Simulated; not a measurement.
# Which axis? Three views of LaCo₂P₂

LaCo₂P₂ in the tetragonal space group I4/mmm, a = 3.711 Å and c = 11.173 Å. This is the relaxed structure, by PBEsol.

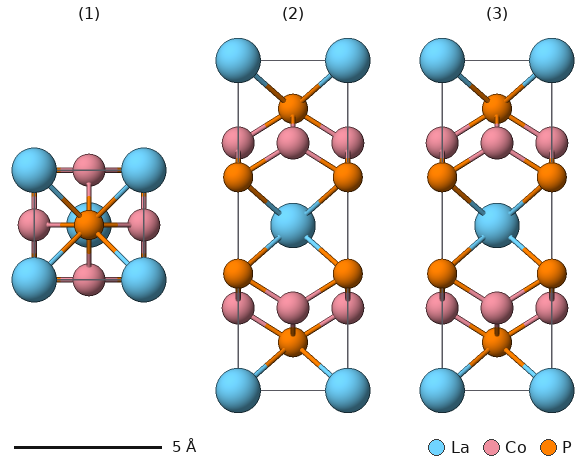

**Which panel looks down c?** Panel (1). Down c the outline of a tetragonal cell is a square, 3.71 Å on a side. The other two show rectangles of 3.71 by 11.17 Å.

Atoms that lie behind one another merge in such a view: the 27 balls drawn show at 17 places down a, 17 places down b and 9 places down c.

Cost of the run (cell relaxation, PBEsol, spin-polarised, LaCo2P2, 5 atoms, k-mesh 12×12×12, cutoff 420 eV): 82 s of wall time on 8 threads of Arm Neoverse V2, shared host.
